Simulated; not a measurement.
# AlP: band gap by functional

AlP, cubic, space group F4̄3m (No. 216); a = 5.451 Å. Every run used the same cell, in Quantum ESPRESSO.

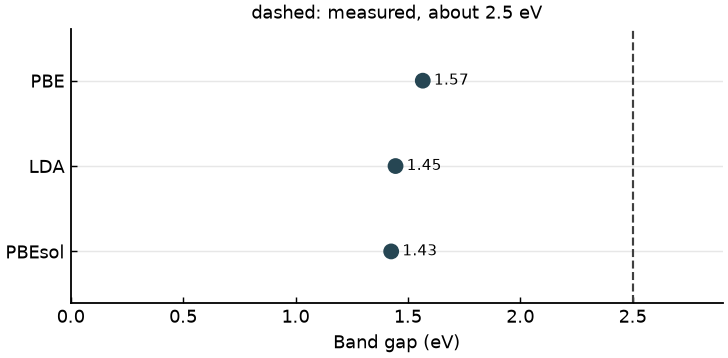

PBEsol gives the smallest gap, 1.43 eV, and PBE the largest, 1.57 eV. Beside the measured gap of about 2.5 eV, PBEsol lies 43 % too low and PBE 37 % too low. All place the valence top at Γ and the conduction bottom at X.

Values given without a source come from calculations.

Wall times in the study that this comes from, which may hold more runs than are used here (AlP, 2 atoms), on shared hosts:

| program | run | level | k-mesh | cutoff | dense mesh | hardware | runs | wall time |
| --- | --- | --- | --- | --- | --- | --- | --- | --- |
| Quantum ESPRESSO's pw.x | SCF | PBEsol | 6×6×6 to 8×8×8 | 26 Ry to 44 Ry | – | 8 MPI ranks of Arm Neoverse V2 | 9 | 0.97 to 1.7 s each |
| Quantum ESPRESSO's pw.x | states at fixed density | PBEsol | 18×18×18 to 20×20×20 | 26 Ry to 44 Ry | 18×18×18 to 20×20×20 | 8 MPI ranks of Arm Neoverse V2 | 4 | 2.8 to 9.3 s each |
| Quantum ESPRESSO's pw.x | bands at fixed density | PBEsol | – | 26 Ry to 44 Ry | – | 8 MPI ranks of Arm Neoverse V2 | 10 | 0.87 to 4.6 s each |
| BoltzTraP2 | BoltzTraP2 interpolation and integration | PBEsol | – | – | 18×18×18 to 20×20×20 | 8 threads of Arm Neoverse V2 | 4 | 3.9 to 4.7 s each |
| Quantum ESPRESSO's pw.x | relaxation of atoms | PBEsol | 8×8×8 | 44 Ry | – | 8 MPI ranks of Arm Neoverse V2 | 2 | 4 to 4.3 s each |
| Quantum ESPRESSO's ph.x | phonons by linear response | PBEsol | 8×8×8 | 44 Ry | – | 8 MPI ranks of Arm Neoverse V2 | 1 | 6.4 s |
| Quantum ESPRESSO's dynmat.x | zone-centre modes, IR and Raman | PBEsol | 8×8×8 | 44 Ry | – | 1 thread of Arm Neoverse V2 | 2 | 0.45 s each |
| Quantum ESPRESSO's pw.x | SCF | PBEsol, spin-orbit | 8×8×8 | 44 Ry | – | 8 MPI ranks of Arm Neoverse V2 | 1 | 3 s |
| Quantum ESPRESSO's pw.x | states at fixed density | PBEsol, spin-orbit | 16×16×16 | 44 Ry | 16×16×16 | 8 MPI ranks of Arm Neoverse V2 | 1 | 15 s |
| Quantum ESPRESSO's pw.x | bands at fixed density | PBEsol, spin-orbit | – | 44 Ry | – | 8 MPI ranks of Arm Neoverse V2 | 1 | 12 s |
| Quantum ESPRESSO's pw.x | cell relaxation | PBEsol | 8×8×8 | 44 Ry | – | 8 MPI ranks of Arm Neoverse V2 | 1 | 3.5 s |

Each time is that of one step. Some steps read the files of earlier runs, which need not all be listed here.

[This study's Quantum ESPRESSO runs used version 7.5.]
